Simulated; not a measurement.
# Zone-centre vibrations of Ca₂Si

Ca₂Si in the cubic space group Fm3̄m, a = 7.002 Å. The modes were computed with LDA by linear response (a plane-wave cutoff of 420 eV and 8 × 8 × 8 k-points), at the computed lattice constants. Each line is drawn with a width of 8 cm⁻¹, chosen for the plot; the lines are those of transverse modes, and the longitudinal ones of polar modes lie higher.

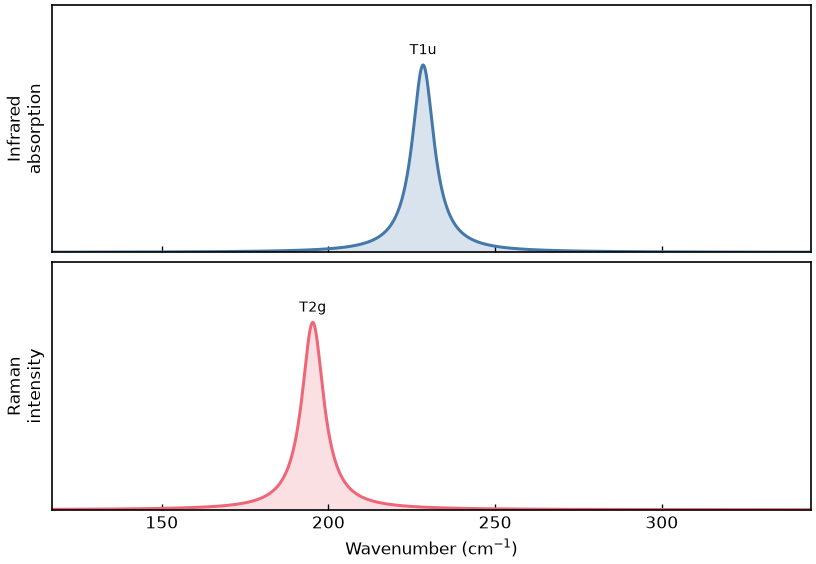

Of the 9 modes at the zone centre three are acoustic. The other 6 lie at two frequencies. Only the T1u mode at 228.4 cm⁻¹ shows in the infrared spectrum. Only the T2g mode at 195.3 cm⁻¹ shows in the Raman spectrum. No mode appears in both spectra, as must be in a crystal with inversion symmetry. The vibrations raise the dielectric constant from 13.74 (electrons alone) to 21.6. By the Lyddane–Sachs–Teller relation the longitudinal partner of the single infrared mode then lies at 286 cm⁻¹.

```
frequency (cm⁻¹)  modes  symmetry  infrared (strongest = 100)  Raman (strongest = 100)
           195.3      3       T2g                           0                      100
           228.4      3       T1u                         100                        0
```

Whether Ca₂Si takes this structure at room conditions isn't tested here.

Run time: 2.3 min on 4 threads of Arm Neoverse V2, shared host (DFPT phonons and Raman tensors, LDA, Ca2Si, 3 atoms, k-mesh 8×8×8, cutoff 420 eV).
